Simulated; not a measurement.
# Lattice dynamics of TePd (P6_3/mmc), part 2 of 2

Wanted: phonon frequencies of TePd (P6_3/mmc) and what follows from them.

DFT PBEsol, scalar-relativistic, plane waves, PAW; PAW set soft_1.

So far. Step 3 (Tight relaxation): The forces vanish by symmetry and the pressure is 0.001 GPa, within the tolerances set. The cell now holds 21.02 Å³/atom. Step 4 (Zone-centre response): Before it was imposed, the acoustic sum rule was missed by 9.4e-5 eV/Å². Small misses are needed for a sound result but don't prove that mesh and cutoff are converged. The lowest optical mode is real, 77.6 cm⁻¹. The relaxed cell has a = 4.157, c = 5.617 Å (conventional setting).

## (5) Response at finite wavevector

Stability and thermal properties need the whole zone. Linear response on a 2×2×2 q mesh gives force constants as far as a supercell of that size would.

File input.yaml:

```yaml
crystal:
  lattice:
    - [4.1570571626, 0.0, 0.0]
    - [-2.0785285813, 3.6001171078, 0.0]
    - [0.0, 0.0, 5.6171549403]
  atoms:
    - { symbol: Te, position: [0.3333333333, 0.6666666667, 0.25] }
    - { symbol: Te, position: [0.6666666667, 0.3333333333, 0.75] }
    - { symbol: Pd, position: [0.0, 0.0, 0.0] }
    - { symbol: Pd, position: [0.0, 0.0, 0.5] }
kpoints:
  mp_grid: { grid: [16, 16, 10] }
hamiltonian:
  xc: pbesol
  pseudopotentials: { kind: paw, paw: { folder: soft_1 }, xc_functional: pbe }
scf:
  occupations: { method: methfessel_paxton, width: 0.2 }
output:
  eigenvalues: true
phonons:
  method: dfpt
  qmesh: [2, 2, 2]
  temperatures: { t_max: 1000, t_step: 50 }
  qpath:
    path:
      - [[0.0, 0.0, 0.0], [0.5, 0.0, 0.0], [0.33333333, 0.33333333, 0.0], [0.0, 0.0, 0.0], [0.0, 0.0, 0.5], [0.5, 0.0, 0.5], [0.33333333, 0.33333333, 0.5], [0.0, 0.0, 0.5]]
      - [[0.5, 0.0, 0.5], [0.5, 0.0, 0.0]]
      - [[0.33333333, 0.33333333, 0.5], [0.33333333, 0.33333333, 0.0]]
    npoints: 10
```

Started as:

```bash
$ dft run input.yaml --threads 8 --pin off --max-ram 15360MiB --backend cpu --events-out ev --progress --plain --runs-dir out
```

Numbers of over 12 decimals in the logs are rounded to 6 here.

The program printed:

```text
Warning: phonons: the dynamical matrix that this run interpolates holds no multipole term above the dipole-dipole one, and a site of this crystal is no centre of inversion, so its interpolated transverse optical and acoustic branches and sound speeds can stay off near Gamma, and the density of states and the thermodynamics with them. What a run solves at a wave vector of phonons.qpoints, Gamma apart, where the deck admits one, is free of this, and under fd what a larger phonons.supercell samples
[...]
Crystal: 4 atoms, lattice volume = 84.066 Å³
Basis set: ecut = 420 eV, 1633 PW (Γ), exchange–correlation on 60×60×80 points (8 copies of the dense FFT grid, shifted against one another)
Bands: 41, of which v1, the nominal top of the filled ones, is band 34 counted from 1 (33 counted from 0)
Symmetry: 24 space group operations
k-points: 180 of 2560
[...]
SCF iter   1: F=—  HF=-27622.795157 eV  |F-HF|=—  |Δ(HF+E_count)|=         —  Δρ=1.47e-1  dr2=2.64e1  ethr=3.10e-3  ⟨swp⟩=8.2  Hψ=32363  notcnv=0
[...]
SCF iter  12: F=-27618.124842 eV  HF=-27618.124842 eV  |F-HF|=1.09e-11  |Δ(HF+E_count)|=  7.28e-12  S|Δr|=    0.00e0  Δρ=4.89e-8  dr2=1.33e-12  ethr=1.00e-12  ⟨swp⟩=13.6  Hψ=40181  notcnv=0
SCF 1 converged in 12 iterations: F = -27618.124842 eV  dr2 = 1.33e-12
[...]
iter 1 solved again at ethr=1.38e-7 eV; its pass at ethr=3.10e-3 eV (dr2=9.38e-5 eV) is discarded
SCF iter   1: F=—  HF=-27618.124842 eV  |F-HF|=—  |Δ(HF+E_count)|=         —  Δρ=4.08e-7  dr2=1.01e-10  ethr=1.38e-7  ⟨swp⟩=3.0  Hψ=49481  notcnv=0
eigensolver tolerance schedule: the retry pair's looser diagonalisation over-reported the residual by 931753.13 of it (diagonalisation noise at an unbounded share of the residual, at the tolerance the schedule requests for it); recorded, not acted on — ethr = c·dr2/N_el stays at c = 1.0e-1
[...]
SCF iter   2: F=—  HF=-27618.124842 eV  |F-HF|=—  |Δ(HF+E_count)|=   1.54e-7  S|Δr|=    0.00e0  Δρ=4.27e-7  dr2=1.00e-10  ethr=1.00e-12  ⟨swp⟩=4.0  Hψ=22640  notcnv=0
[...]
SCF iter   5: F=-27618.124842 eV  HF=-27618.124842 eV  |F-HF|=0.00e0  |Δ(HF+E_count)|=    0.00e0  S|Δr|=    0.00e0  Δρ=5.15e-8  dr2=1.56e-12  ethr=1.00e-12  ⟨swp⟩=4.1  Hψ=18368  notcnv=0
SCF 2 converged in 5 iterations: F = -27618.124842 eV  dr2 = 1.56e-12
phonons: the bands overlap, so this run is a metal and interpolates without the dipole-dipole term. If the crystal is really an insulator or semiconductor, its LO-TO splitting is missing
NSCF: frozen V_eff on 180 k-points
WARN: eigensolver did not converge (k=0): 1 band(s) unlocked after 20 sweeps at ethr=1.89e-12 eV (storage-precision floor; scheduled 1.00e-12 eV) (lowest unlocked band 40, counted from 0; max residual 4.32e-5 eV among the unlocked bands, 4.32e-5 eV over every band; other slots of this pass that fall short are told together in one closing line; warning suppressed until the next SCF loop or pass starts)
WARN: eigensolver did not converge in 5 slots of this pass, the one above among them; of largest residual over every band (k=0): 1 band(s) unlocked (lowest unlocked band 40, counted from 0; max residual 4.32e-5 eV among the unlocked bands, 4.32e-5 eV over every band); of lowest unlocked band (k=0): band 40
[...]
DFPT response loops at q = (0, 0, 0) (fractional): preconditioner auto → Kerker (q_TF=auto, 2.634 Å⁻¹) (partly filled bands, converged f_vac=0.016); β = 1.00, the filter's whole step (`scf.mixing.beta` (0.50) is not read by the response loops under this deck's `scf.mixing.preconditioner`; to damp them name `kerker` or `kerker_dos`, under which they read `scf.mixing.beta`, and type it under 1.00, their step now; both keys bind the ground state too); Broyden in place of MSR1
[...]
SCF converged after 12 iterations
[...]
Free energy (F): -27618.124842 eV
[...]
Internal energy: -27618.122707 eV  (E = F + TS)
E sigma→0 (E₀):  -27618.124309 eV
Entropy (-TS):   -0.002136 eV (-0.534 meV/atom)
Fermi energy:    14.889133 eV
[...]
--- Band table (eV; the first three rows and the last of 180) ---
  k-point 0: bands = [... 30 lower, 13.7671, 13.7671, 14.6968, 15.4211, 16.6745, 16.6745, 17.1241, 18.2094, ... 3 higher]
  k-point 1: bands = [... 30 lower, 13.9634, 13.9634, 14.5338, 15.1395, 16.6416, 16.6416, 17.2816, 18.4540, ... 3 higher]
  k-point 2: bands = [... 30 lower, 14.1387, 14.3827, 14.3827, 14.5090, 16.5398, 16.5398, 17.6767, 18.9641, ... 3 higher]
  k-point 179: bands = [... 30 lower, 12.5245, 12.5245, 12.9481, 12.9481, 17.0002, 17.0002, 20.1072, 20.1072, ... 3 higher]
--- Phonons (Γ-DFPT): 4 representative perturbations + reference (Σ response iterations 12) ---
  ASR residual: 5.662e-5 → 0.000e0 eV/Å²; symmetrization residual: 5.184e-5 eV/Å²
  ASR residual per site (eV/Å²): 5.66e-5 5.66e-5 5.23e-5 5.23e-5
[...]
--- Phonons (arbitrary-q DFPT): 4 irreducible q on the 2×2×2 mesh ---
  q = [0.0000, 0.0000, 0.0000] (star 1, of the zone-centre solve; hermiticity 1.27e-5, symmetrization 9.32e-12): -0.00 0.00 0.00 77.56 77.56 104.57 104.57 117.64 126.43 134.62 134.62 184.60
  q = [0.0000, 0.0000, -0.5000] (star 1, 4 solved perturbations in 1572 linear systems a pass and spin channel, the states on 690 of 2560 k-point pairs; hermiticity 4.84e-6, symmetrization 1.84e-10): 51.28 51.28 51.28 51.28 103.06 103.06 135.10 135.10 135.10 135.10 150.33 150.33
[...]
sum rule: each row above includes the acoustic sum rule's correction from the zone centre's row sums; it moved no ω² by more than (0.37 cm⁻¹)²
  mesh force constants: q→R imaginary residual 2.08e-17; ASR residual 5.662e-5 → 0.000e0 eV/Å²; symmetrization residual 7.105e-15 eV/Å²
  interpolated dispersion: 93 rows × 12 modes
  density of states and harmonic sums: on the 18×18×12 q-mesh, interpolated from the force constants of a 2×2×2 supercell (no non-analytic term)
  largest difference from the sums on the solved wave vectors: F 9.01e-2 eV, S 1.22e-4 and C_V 3.22e-5 eV/K
  zero-point energy: 0.078999 eV/cell   skipped modes (ω ≤ 0): 3   left out of the sums: 6.43e-5 of the cell's modes: C_V's classical limit lies that fraction below 3 k_B per atom; for a crystal, a wire or a layer, F and S can be off by more, and a phonons.interpolated_qmesh denser along its periods is the remedy for the sampling
```

Elapsed: 9.4 min, on 8 threads of Arm Neoverse V1, shared host; peak memory 5.3 GiB.

Numbers from this step:

* sum-rule residual before enforcement: 5.66e-5 eV/Å²
* lowest frequency on the path: 0 cm⁻¹
* highest frequency on the path or at a solved wavevector: 195.1 cm⁻¹
* mean frequency: 106.2 cm⁻¹
* Debye temperature (second moment): 210 K
* logarithmic mean frequency: 98.2 cm⁻¹
* lowest mode on the q mesh (acoustic modes at Γ apart): 31.72 cm⁻¹
* zero-point energy per atom: 19.75 meV
* heat capacity at 300 K: 24.34 J/(mol atoms K)
* vibrational entropy at 300 K: 44.02 J/(mol atoms K)

Frequencies (cm⁻¹) solved at each irreducible wavevector; negative means imaginary. Frequencies by wavevector, by row:

| q in reciprocal lattice units | star | mode 1 | mode 2 | mode 3 | mode 4 | mode 10 | mode 11 | mode 12 |
| --- | --- | --- | --- | --- | --- | --- | --- | --- |
| 0 0 0 | 1 | 0 | 0 | 0 | 77.6 | 134.6 | 134.6 | 184.6 |
| 0 0 -0.5 | 1 | 51.3 | 51.3 | 51.3 | 51.3 | 135.1 | 150.3 | 150.3 |
| 0 -0.5 0 | 3 | 31.7 | 58.9 | 75.8 | 90.4 | 141.4 | 150.1 | 195.1 |
| 0 -0.5 -0.5 | 3 | 65.9 | 65.9 | 68.6 | 68.6 | 125.7 | 165.3 | 165.3 |

Interpolated from a 2×2×2 q mesh, rough between the solved points. Phonon branches along the path, in cm⁻¹:

```
    point  branch 1  branch 2  branch 3  branch 4  branch 9  branch 10  branch 11  branch 12
        Γ         0         0         0        78       126        135        135        185
        M        32        59        76        90       121        141        150        195
        K        74        74        76        77       141        141        141        195
        Γ         0         0         0        78       126        135        135        185
        A        51        51        51        51       135        135        150        150
        L        66        66        69        69       126        126        165        165
        H        73        73        88        88       144        144        160        160
        A        51        51        51        51       135        135        150        150
jump to L        66        66        69        69       126        126        165        165
        M        32        59        76        90       121        141        150        195
jump to H        73        73        88        88       144        144        160        160
        K        74        74        76        77       141        141        141        195
```

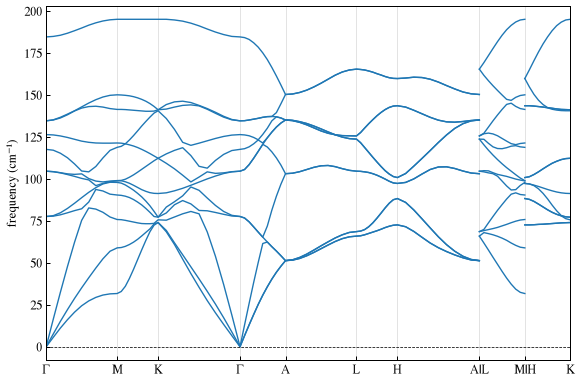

Phonon branches along the path.

The phonon density of states has structure finer than the step of the table below, so its rows give means over 10 cm⁻¹, whole bins alone (the curve runs from 1 to 195 cm⁻¹). Peaks (cm⁻¹: height): 71.0: 0.127, 87.0: 0.0966, 103.0: 0.175, 117.0: 0.156, 143.0: 0.220.

Tetrahedra on a 18×18×12 mesh, mean over bins of 2 cm-1. Interpolated from a 2×2×2 q mesh, rough between the solved points. The phonon density of states by wavenumber; means over each step:

```csv
wavenumber (cm⁻¹),phonon density of states (1/cm⁻¹/cell)
10,0.00138
20,0.00644
30,0.0187
40,0.0338
50,0.0501
60,0.0771
70,0.113
80,0.0773
90,0.0766
100,0.136
110,0.112
120,0.128
130,0.0686
140,0.129
150,0.0609
160,0.0233
170,0.0215
180,0.0269
190,0.0384
```

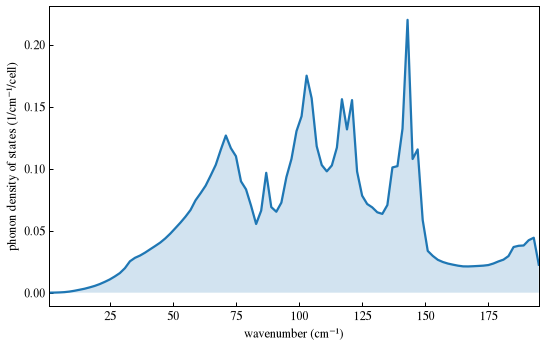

Phonon density of states against wavenumber.

The partial phonon density of states has structure finer than the step of the table below, so its rows give means over 10 cm⁻¹, whole bins alone (the curve runs from -10 to 211 cm⁻¹). Peaks (cm⁻¹: height): Pd 69.2: 0.0525, 102.6: 0.0933, 117.9: 0.0622, 142.9: 0.0476, 190.2: 0.0364; Te 70.6: 0.0695, 119.3: 0.0867, 142.9: 0.111.

Phonopy on the run's constants, 15x15x11 mesh, Gaussian sigma 2.0 cm-1. Interpolated from a 2×2×2 q mesh, rough between the solved points. The partial phonon density of states by wavenumber; means over each step; values in 1/cm⁻¹/cell:

| wavenumber (cm⁻¹) | Pd | Te |
| --- | --- | --- |
| 0 | 6.9e-5 | 8.0e-5 |
| 10 | 7.4e-4 | 8.6e-4 |
| 20 | 0.00325 | 0.00349 |
| 30 | 0.0100 | 0.00912 |
| 40 | 0.0179 | 0.0157 |
| 50 | 0.0258 | 0.0237 |
| 60 | 0.0395 | 0.0374 |
| 70 | 0.0498 | 0.0619 |
| 80 | 0.0436 | 0.0357 |
| 90 | 0.0439 | 0.0336 |
| 100 | 0.0778 | 0.0550 |
| 110 | 0.0566 | 0.0579 |
| 120 | 0.0506 | 0.0737 |
| 130 | 0.0282 | 0.0432 |
| 140 | 0.0421 | 0.0814 |
| 150 | 0.0215 | 0.0437 |
| 160 | 0.0134 | 0.00993 |
| 170 | 0.0164 | 0.00538 |
| 180 | 0.0231 | 0.00390 |
| 190 | 0.0320 | 0.00401 |
| 200 | 0.00387 | 5.1e-4 |

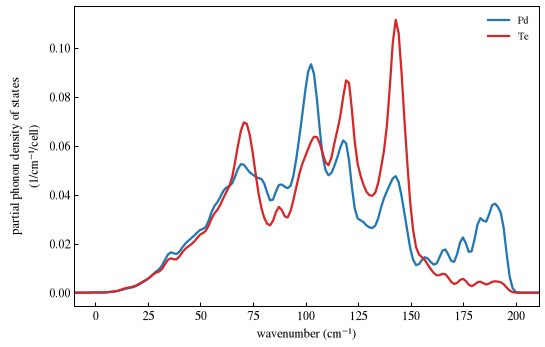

Partial phonon density of states, plotted against wavenumber.

Harmonic thermodynamic functions per atom, from the density of states. Interpolated from a 2×2×2 q mesh, rough between the solved points. Thermodynamic functions, by row:

```csv
T (K),F_vib (meV/atom),S (J/mol-atom/K),C_V (J/mol-atom/K)
0,19.75,0,0
50,18.55,7.169,12.58
100,11.7,18.83,20.34
200,-16.55,34.28,23.63
300,-57.44,44.02,24.34
400,-106.9,51.07,24.6
500,-162.8,56.57,24.72
600,-223.8,61.08,24.79
700,-289.1,64.91,24.83
800,-358.2,68.23,24.86
900,-430.4,71.16,24.87
1000,-505.6,73.78,24.89
```

Harmonic mean-square displacement, third of the trace. Interpolated from a 2×2×2 q mesh, rough between the solved points. Mean square displacements, by row:

```csv
T (K),Te1 U_eq (Å²),Te2 U_eq (Å²),Pd3 U_eq (Å²),Pd4 U_eq (Å²)
0,0.00149,0.00149,0.00179,0.00179
100,0.00342,0.00342,0.00413,0.00413
300,0.00945,0.00945,0.01143,0.01143
600,0.01875,0.01875,0.02266,0.02266
```

Symmetry leaves 4 wavevectors to solve. The lowest mode among them, the acoustic zeros apart, lies at q = (0, -0.5, 0) and is real, 31.7 cm⁻¹.

## (6) What came out

| Quantity | Value |
| --- | --- |
| space group after relaxation (within 0.01 Å) | P6_3/mmc |
| volume per atom | 21.0 Å³ |
| electronic character | no gap on this mesh |
| highest optical mode at the zone centre (no LO-TO term) | 185 cm⁻¹ |
| lowest optical zone-centre mode | 77.6 cm⁻¹ |
| lowest mode on the q mesh (acoustic modes at Γ apart) | 31.7 cm⁻¹ |
| highest frequency on the path or at a solved wavevector | 195 cm⁻¹ |
| zero-point energy per atom | 19.8 meV |
| heat capacity at 300 K | 24.3 J/(mol atoms K) |
| vibrational entropy at 300 K | 44.0 J/(mol atoms K) |
| Debye temperature (second moment) | 210 K |
| imaginary modes on the 2×2×2 q mesh | none |

The structure is a minimum as far as tested: no mode is imaginary at the 4 irreducible wavevectors of the 2×2×2 mesh, and the softest away from the acoustic zeros lies at 32 cm⁻¹. The optical modes at Γ span 78 to 185 cm⁻¹. The highest mode in this list at Γ, 184.6 cm⁻¹, is mostly motion of Pd (100 % of the kinetic energy). The q mesh stands for a supercell only 8.3 Å across, so branches between the solved wavevectors are rough. With no gap, or one that is small against the smearing, the frequencies hang on the k mesh and the smearing, most of all near Kohn anomalies. Spin-orbit coupling is left out, which can matter for the heavy elements here. The PAW files were made for PBE and serve the other functionals too. A phonon run warned that its eigensolver left some bands unconverged in a pass. These are harmonic frequencies at zero temperature: anharmonic shifts, linewidths and thermal expansion are left out.

[Logs are printed without paths, hosts, clocks, repeated set-up lines and the standing remarks that a program may print on its own settings, such as how far it seeks lower states.]

[Hosts, paths, dates, database ids (printed as entryN), source tags and the programs' standing remarks are cut or masked in the printed files.]
